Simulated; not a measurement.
## CaSe (Fm-3m): thermal expansion from first principles

Aim: the lattice, expansion, heat capacity and bulk modulus of CaSe as it warms.

Experimental results on record:
- heat capacity C_P per formula unit 48.1 J/mol/K near room temperature (given in “High-Throughput Prediction of Finite-Temperature Properties using the Quasi-Harmonic Approximation”, 2016, arXiv:1603.06924)

Main program and level: unnamed code; DFT LDA, scalar-relativistic, plane waves, PAW.

The database entry behind the starting cell differs from later determinations by our own check (0.1 to 0.3 % short, probably kX units), so it need not match the best structure at ambient conditions.

## Step 1: The starting structure

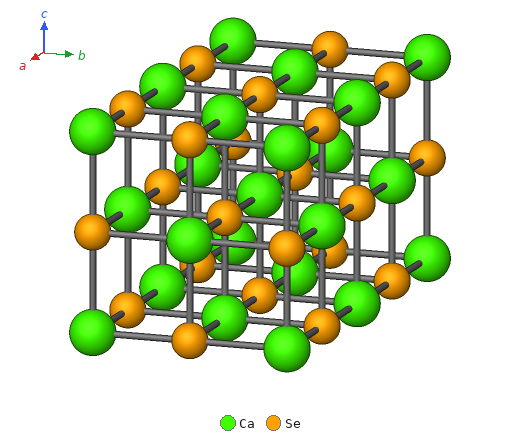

The starting structure, seen slightly off an axis (calcium green, selenium orange). 2×1×1 cells are drawn. This picture shows the conventional cell, with its axes. Some periodic images of atoms are drawn too.

## Step 2: Probe on a coarse mesh

Before spending time, one coarse run tells the gap and the pressure of the starting cell.

input.yaml

```yaml
crystal:
  lattice:
    - [0.0, 2.956, 2.956]
    - [2.956, 0.0, 2.956]
    - [2.956, 2.956, 0.0]
  atoms:
    - { symbol: Ca, position: [0.0, 0.0, 0.0] }
    - { symbol: Se, position: [0.5, 0.5, 0.5] }
kpoints:
  mp_grid: { grid: [6, 6, 6] }
hamiltonian:
  xc: lda
scf:
  occupations: { method: gaussian, width: 0.1 }
output:
  forces: true
  stress: true
  eigenvalues: true
```

Launch:

```console
$ dft run input.yaml --threads 4 --pin off --max-ram 8192MiB --backend cpu --events-out ev --progress --plain --runs-dir out
```

Numbers of over 12 decimals in the logs are rounded to 6 here.

The log of the run:

```text
Engine: dft, aarch64-unknown-linux-gnu
Pseudopotentials: kind: paw
Pseudopotential: Ca, paw, valence charge 10, recommended cutoff 420 eV (normal), Ca.paw
Pseudopotential: Se, paw, valence charge 16, recommended cutoff 420 eV (normal), Se.paw
Functional definition: SPW92
  exchange = slater_x
  correlation = pw_c
Crystal: 2 atoms, lattice volume = 51.659 Å³
Basis set: ecut = 420 eV, 965 PW (Γ)
Bands: 17, of which v1, the nominal top of the filled ones, is band 13 counted from 1 (12 counted from 0)
Symmetry: 48 space group operations
Space group: Fm-3m (ITA 225), of the structure as read, at distance tolerance 3.7e-5 Å
k-points: 16 of 216
Non-local potential: Ca, projectors of the file, l = 0: 3, l = 1: 2, l = 2: 2
Non-local potential: Se, projectors of the file, l = 0: 2, l = 1: 2, l = 2: 3, l = 3: 1
PAW form: soft (Blöchl's): semilocal exchange-correlation on the pseudo side does not see the compensation charge
PAW frozen core: Ca, regenerated for the run's functional, and the local potential with it (the file was generated under x = pbe(κ = 0.804, μ = 0.219515), c = pbe(β = 0.066725))
PAW frozen core: Se, regenerated for the run's functional, and the local potential with it (the file was generated under x = pbe(κ = 0.804, μ = 0.219515), c = pbe(β = 0.066725))
PAW one-centre angular grid: Ca, 110 points (default); XC on 64 Gauss nodes
PAW one-centre angular grid: Se, 590 points (default); XC on 64 Gauss nodes
Initial density: superposition of atomic densities (neutral atoms: chi_scale 0, normalization atom), corrected by the library's trained network
Initial wavefunctions: pseudopotential atomic-orbital guess
Functional: x = slater, c = lda
SCF iter   1: F=—  HF=-7160.060365 eV  |F-HF|=—  |Δ(HF+E_count)|=         —  Δρ=4.73e-3  dr2=6.12e-3  ethr=1.77e-3  ⟨swp⟩=6.4  Hψ=1504  notcnv=0
preconditioner: auto → none  [insulator: Δε(μ)=1.859 eV  Ē_g=8.808 eV  σ=0.100 eV  W_gap=1.00  n_scr=14 (ndim 8)  ℏωp=14.6 eV  f_vac=0.000  D(μ)=0.00/eV (n_scr^D=0)  ε∞_Penn≈3.8]
SCF iter   2: F=—  HF=-7160.059052 eV  |F-HF|=—  |Δ(HF+E_count)|=   1.31e-3  Δρ=2.25e-3  dr2=1.21e-3  ethr=2.35e-5  ⟨swp⟩=2.2  Hψ=525  notcnv=0
SCF iter   3: F=—  HF=-7160.058947 eV  |F-HF|=—  |Δ(HF+E_count)|=   1.05e-4  Δρ=4.55e-4  dr2=9.40e-5  ethr=4.66e-6  ⟨swp⟩=1.9  Hψ=312  notcnv=0
SCF iter   4: F=—  HF=-7160.058917 eV  |F-HF|=—  |Δ(HF+E_count)|=   3.05e-5  Δρ=1.10e-4  dr2=9.56e-6  ethr=3.61e-7  ⟨swp⟩=2.0  Hψ=384  notcnv=0
iter 5 did not close the SCF: its close was put off for the readings that it lacked (scf_convergence_deferred on its scf_iter line)
SCF iter   5: F=-7160.058913 eV  HF=-7160.058913 eV  |F-HF|=7.81e-8  |Δ(HF+E_count)|=   3.60e-6  Δρ=1.51e-5  dr2=8.15e-8  ethr=3.68e-8  ⟨swp⟩=2.0  Hψ=480  notcnv=0
SCF iter   6: F=-7160.058913 eV  HF=-7160.058913 eV  |F-HF|=1.74e-9  |Δ(HF+E_count)|=   3.13e-8  Δρ=4.93e-6  dr2=5.67e-9  ethr=3.13e-10  ⟨swp⟩=2.0  Hψ=1024  notcnv=0
SCF 1 converged in 6 iterations: F = -7160.058913 eV  dr2 = 5.67e-9
  greatest PAW one-centre occupation: 1.000 electrons in one spin orbital (limit 2), on the Se atom at site 1 (counted from 0), in its partial waves of l = 2
SCF converged after 6 iterations
Free energy (F): -7160.058913 eV
Harris-Foulkes:  -7160.058913 eV  (|F-HF|=1.74e-9)
Internal energy: -7160.058913 eV  (E = F + TS)
E sigma→0 (E₀):  -7160.058913 eV
Fermi energy:    7.765894 eV
--- Per-component energies (eV) ---
  E_band       = -518.343011
  E_kinetic    = 398.241552
  E_local      = -3212.848235  (includes V_loc(G=0)·N_el)
  E_nonlocal   = -523.252837
  E_hartree    = 1470.634146
  E_xc         = -240.284017
  E_vxc        = -270.432133  (∫ρ·V_xc dr)
  E_paw        = -2642.615095  (= ΣΔE_a)
  E_vpaw       = 148.678294  (= ΣTr[D̂ρ^β])
  E_aug_tail   = -0.000603  (compensation charges beyond the density's cutoff)
  E_ewald      = -2412.434353
  E_core_change = 2.500528  (= ΣΔE_core)
  E_smearing   = -0.000000  (= −TS)
  E_closure    = -0.000000  (closes the sum)
  Σ components = -7160.058913   (vs F -7160.058913, Δ=0.00e0)
--- Forces (eV/Å), atoms counted from 1 ---
  atom   1  Ca    -0.00000000     0.00000000     0.00000000
  atom   2  Se     0.00000000    -0.00000000     0.00000000
  max |Σ_I F_I| component: 1.61e-29 eV/Å
--- Stress (GPa, compression-positive) ---
       -3.111906       0.000000       0.000000
        0.000000      -3.111906      -0.000000
        0.000000       0.000000      -3.111906
  P = ⅓ Tr σ = -3.1119 GPa (-31.119 kbar)
--- Band table (eV; the first three rows and the last of 16) ---
  k-point 0: bands = [... 9 lower, -5.0445, 6.8285, 6.8285, 6.8285, 9.9224, 10.3836, 10.3836, 10.3836]
  k-point 1: bands = [... 9 lower, -4.8834, 5.6024, 6.4279, 6.4279, 10.2861, 10.7422, 10.7422, 11.4574]
  k-point 2: bands = [... 9 lower, -4.5351, 4.0906, 5.8405, 5.8405, 10.6135, 11.5642, 11.5642, 12.7708]
  k-point 15: bands = [... 9 lower, -4.4013, 4.5196, 5.2261, 5.2880, 10.0089, 11.8676, 12.0332, 12.5109]
```

The job ended after 0.92 s (4 threads of Arm Neoverse V1, shared host; peak memory 0.29 GiB; 1.6 s of CPU time).

This step gave:

| Item | Value |
| --- | --- |
| pressure | -3.112 GPa |
| gap on the k-mesh | 1.875 eV |
| volume per atom | 25.83 Å³ |

The start is under -3.1 GPa at this level and looks like an insulator or semiconductor on this mesh.

## Step 3: Finding the static equilibrium

The vibrations must be taken about the equilibrium of this functional, not about the starting cell, so the structure is relaxed.

input.yaml, the sections that differ from step 2:

```yaml
kpoints:
  mp_grid: { grid: [8, 8, 8] }
scf:
  occupations: { method: gaussian, width: 0.02 }
output:
  forces: true
  stress: true
  eigenvalues: true
  write_density: true
  write_potential: true
  elf: true
  volumetric_format: npy
relax:
  adjacent_minimum: "off"
  f_tol: 0.005
  max_steps: 80
  cell: { stress_tol: 0.05 }
# crystal, hamiltonian: as in step 2
```

The log of the run:

```text
[...]
Crystal: 2 atoms, lattice volume = 51.659 Å³
Basis set: ecut = 420 eV, 965 PW (Γ)
Bands: 17, of which v1, the nominal top of the filled ones, is band 13 counted from 1 (12 counted from 0)
Symmetry: 48 space group operations
[...]
k-points: 29 of 512
[...]
SCF iter   1: F=—  HF=-7160.061413 eV  |F-HF|=—  |Δ(HF+E_count)|=         —  Δρ=4.73e-3  dr2=6.13e-3  ethr=1.77e-3  ⟨swp⟩=7.2  Hψ=2934  notcnv=0
[...]
SCF iter   6: F=-7160.059937 eV  HF=-7160.059937 eV  |F-HF|=2.61e-9  |Δ(HF+E_count)|=   2.13e-8  Δρ=5.30e-6  dr2=6.88e-9  ethr=2.83e-10  ⟨swp⟩=5.1  Hψ=2808  notcnv=0
SCF 1 converged in 6 iterations: F = -7160.059937 eV  dr2 = 6.88e-9
[...]
relax step   1: F+E_penalty+E_count = -7160.05993675 eV  Δ(F+E_penalty+E_count) = +0.000e0 eV  max|allowed force component| = 5.423e-31 eV/Å  Δτ_max = 0.0000 Å  P = -3.122 GPa  Ω = 51.659 Å³  (6 SCF iters, dr2 threshold 1.00e-7 eV, accepted)
Crystal: 2 atoms, lattice volume = 47.372 Å³
Basis set: ecut = 420 eV, 941 PW (Γ)
[...]
iter 1 solved again at ethr=7.56e-5 eV; its pass at ethr=3.10e-3 eV (dr2=1.96e-2 eV) is discarded
[...]
SCF iter   6: F=-7160.086881 eV  HF=-7160.086881 eV  |F-HF|=4.43e-10  |Δ(HF+E_count)|=   4.55e-8  Δρ=1.54e-6  dr2=1.04e-9  ethr=4.21e-10  ⟨swp⟩=4.7  Hψ=2659  notcnv=0
SCF 2 converged in 6 iterations: F = -7160.086881 eV  dr2 = 1.04e-9
relax step   2: F+E_penalty+E_count = -7160.08688073 eV  Δ(F+E_penalty+E_count) = -2.694e-2 eV  max|allowed force component| = 6.409e-31 eV/Å  Δτ_max = 0.0000 Å  P = +1.487 GPa  Ω = 47.372 Å³  energy of the carried Pulay correction = +4.102e-4 eV  (6 SCF iters, dr2 threshold 2.00e-7 eV, accepted)
Crystal: 2 atoms, lattice volume = 48.675 Å³
[...]
SCF iter   5: F=-7160.092071 eV  HF=-7160.092071 eV  |F-HF|=4.13e-9  |Δ(HF+E_count)|=   5.11e-7  Δρ=8.63e-6  dr2=1.38e-8  ethr=7.69e-10  ⟨swp⟩=9.1  Hψ=4228  notcnv=0
SCF 3 converged in 5 iterations: F = -7160.092071 eV  dr2 = 1.38e-8
relax step   3: F+E_penalty+E_count = -7160.09207059 eV  Δ(F+E_penalty+E_count) = -5.190e-3 eV  max|allowed force component| = 3.739e-31 eV/Å  Δτ_max = 0.0000 Å  P = -0.142 GPa  Ω = 48.675 Å³  energy of the carried Pulay correction = +2.818e-4 eV  (5 SCF iters, dr2 threshold 2.00e-7 eV, accepted)
[...]
relax step   4: F+E_penalty+E_count = -7160.09213522 eV  Δ(F+E_penalty+E_count) = -6.463e-5 eV  max|allowed force component| = 5.654e-30 eV/Å  Δτ_max = 0.0000 Å  P = -0.005 GPa  Ω = 48.559 Å³  energy of the carried Pulay correction = +2.931e-4 eV  (4 SCF iters, dr2 threshold 5.01e-8 eV, accepted)
[...]
SCF iter   1: F=—  HF=-7160.091857 eV  |F-HF|=—  |Δ(HF+E_count)|=         —  Δρ=4.14e-5  dr2=1.21e-7  ethr=3.85e-7  ⟨swp⟩=2.3  Hψ=3959  notcnv=0
eigensolver tolerance schedule: the retry pair's looser diagonalisation over-reported the residual by 829.79 of it (diagonalisation noise at 0.11 of the residual, at the tolerance the schedule requests for it); recorded, not acted on — ethr = c·dr2/N_el stays at c = 1.0e-1
[...]
SCF iter   2: F=—  HF=-7160.091854 eV  |F-HF|=—  |Δ(HF+E_count)|=   2.31e-6  Δρ=2.19e-5  dr2=4.88e-8  ethr=4.64e-10  ⟨swp⟩=2.0  Hψ=871  notcnv=0
[...]
SCF iter   5: F=-7160.091855 eV  HF=-7160.091855 eV  |F-HF|=9.09e-13  |Δ(HF+E_count)|=  4.82e-11  Δρ=1.96e-7  dr2=5.54e-12  ethr=1.00e-12  ⟨swp⟩=4.0  Hψ=2352  notcnv=0
SCF 5 converged in 5 iterations: F = -7160.091855 eV  dr2 = 5.54e-12
relax step   5: F+E_penalty+E_count = -7160.09185451 eV  Δ(F+E_penalty+E_count) = +2.807e-4 eV  max|allowed force component| = 3.155e-30 eV/Å  Δτ_max = 0.0000 Å  P = -0.007 GPa  Ω = 48.559 Å³  stress off target by 6.78e-3 GPa  SCF on the basis re-selected at this cell (its energy is not comparable with the rows above)  (5 SCF iters)
basis re-selected at this cell: Δ(F+E_penalty+E_count) = +2.807e-4 eV, ΔP = -0.001 GPa vs the last step (what re-selecting the basis moved, of the pressure what is left beyond the Pulay correction that the steps carried, after the strain that the cell walked since its last selection, with what the two solves' SCF thresholds leave and, on support functions, any second-order correction that the steps lacked; it is no m [...]
SCF converged after 5 iterations
Free energy (F): -7160.091855 eV
[...]
Internal energy: -7160.091855 eV  (E = F + TS)
E sigma→0 (E₀):  -7160.091855 eV
Fermi energy:    8.424694 eV
[...]
--- Stress (GPa, compression-positive) ---
       -0.006782      -0.000000      -0.000000
       -0.000000      -0.006782      -0.000000
       -0.000000      -0.000000      -0.006782
  P = ⅓ Tr σ = -0.0068 GPa (-0.068 kbar)
--- Band table (eV; the first three rows and the last of 29) ---
  k-point 0: bands = [... 9 lower, -4.5289, 7.5670, 7.5670, 7.5670, 11.0083, 11.0904, 11.0904, 11.0904]
  k-point 1: bands = [... 9 lower, -4.4191, 6.7222, 7.2846, 7.2846, 11.0628, 11.3229, 11.3229, 11.9909]
  k-point 2: bands = [... 9 lower, -4.1400, 5.3779, 6.7584, 6.7584, 11.1725, 11.8860, 11.8860, 13.3284]
  k-point 28: bands = [... 9 lower, -3.7646, 5.4153, 5.4153, 5.7160, 11.8761, 11.8761, 12.8477, 13.4152]
--- Relaxed structure (4 steps of the walk, 4 accepted, 1 SCFs on fresh bases) ---
  F+E_penalty+E_count = -7160.09185451 eV   max|allowed force component| = 3.155e-30 eV/Å   (the final SCF, on the basis selected at the relaxed cell)
  cell:  # Å, volume = 48.5588 Å³
    - [0, 2.895649, 2.895649]
    - [2.895649, 0, 2.895649]
    - [2.895649, 2.895649, 0]
  atoms:
    - { symbol: Ca, position: [0, 0, 0] }
    - { symbol: Se, position: [0.500000, 0.500000, 0.500000] }
```

Run time: 2.5 s. Hardware: 4 threads; peak memory 0.34 GiB.

Step by step:

```
step  energy less that of the first step (eV)  largest force component (eV/Å)  pressure (GPa)  volume (Å³)
   1                                   0.0000                          0.0000           -3.12        51.66
   2                                  -0.0269                          0.0000            1.49        47.37
   3                                  -0.0321                          0.0000           -0.14        48.67
   4                                  -0.0322                          0.0000           -0.01        48.56
  5*                                  -0.0319                          0.0000           -0.01        48.56
```

Relaxation steps marked * repeat the geometry before them on a plane-wave basis chosen anew for their cell, so energy and pressure can jump there.

Forces are held to the 48 operations that the run works with; a distortion that breaks them can't arise in this run.

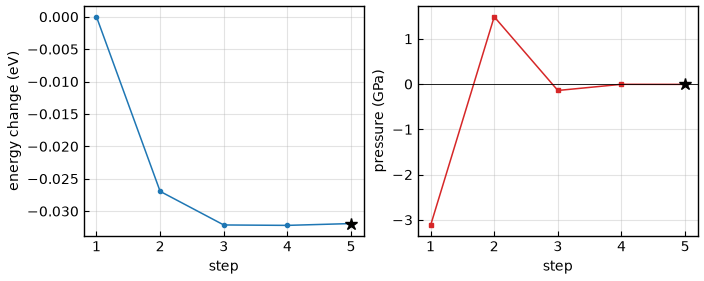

Energy and pressure along the relaxation. Stars mark steps on a basis chosen anew.

```
conventional cell, symmetrised  before  after  change
                         a (Å)   5.912  5.791  -2.0 %
                         b (Å)   5.912  5.791  -2.0 %
                         c (Å)   5.912  5.791  -2.0 %
              volume (Å³/atom)   25.83  24.28  -6.0 %
```

The relaxed structure:

```cif
data_structure
_symmetry_space_group_name_H-M 'P 1'
_symmetry_Int_Tables_number 1
_cell_length_a 4.0951
_cell_length_b 4.0951
_cell_length_c 4.0951
_cell_angle_alpha 60.000
_cell_angle_beta 60.000
_cell_angle_gamma 60.000
_cell_volume 48.56
loop_
_atom_site_label
_atom_site_type_symbol
_atom_site_fract_x
_atom_site_fract_y
_atom_site_fract_z
_atom_site_occupancy
Ca1 Ca 0.00000 0.00000 0.00000 1
Se2 Se 0.50000 0.50000 0.50000 1
```

This step gave:

- pressure: -0.006782 GPa
- gap on the k-mesh: 1.715 eV
- volume per atom: 24.28 Å³

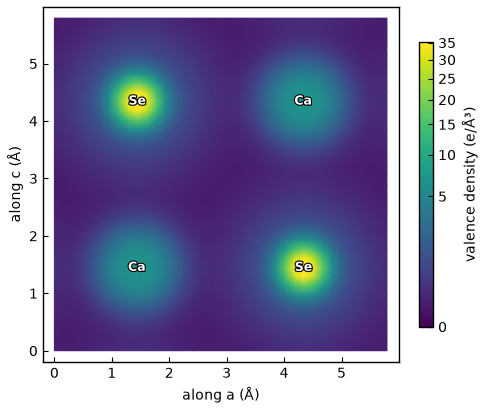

Valence density in the ac plane of the conventional cell at fractional y = 0.000, with atoms of Ca and Se within 0.2 Å of it. It is the smooth field of the valence electrons, not physical close to the nuclei. The map starts off the cell's origin, so that atoms lie inside it. The colour scale is stretched toward low values.

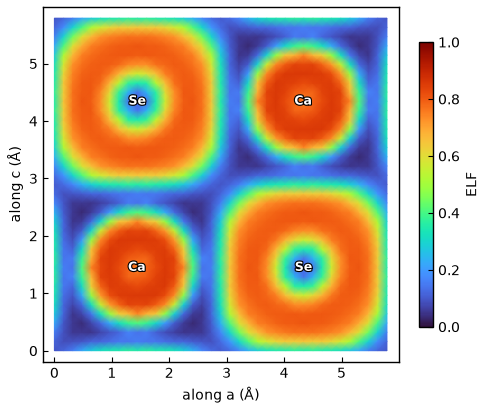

ELF in the ac plane of the conventional cell at fractional y = 0.000, with atoms of Ca and Se within 0.2 Å of it. It is the smooth field of the valence electrons, not physical close to the nuclei. The map starts off the cell's origin, so that atoms lie inside it.

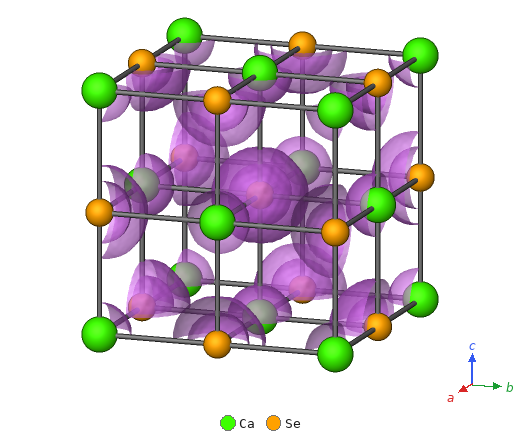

Surface of ELF = 0.78.

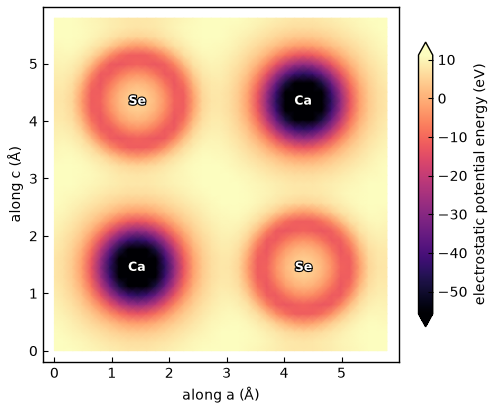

Electrostatic potential energy in the ac plane of the conventional cell at fractional y = 0.000, with atoms of Ca and Se within 0.2 Å of it. With pseudopotentials it is smooth inside the atoms' cores, unlike the true potential. The map starts off the cell's origin, so that atoms lie inside it.

The relaxation ends with a pressure of -0.01 GPa.

(Part 1 of 4 ends here.)

[Logs are printed without paths, hosts, clocks, repeated set-up lines and the standing remarks that a program may print on its own settings, such as how far it seeks lower states.]

[Hosts, paths, dates, database ids (printed as entryN), source tags and the programs' standing remarks are cut or masked in the printed files.]

[A step with changed settings may run another functional than the one named; its input shows which.]
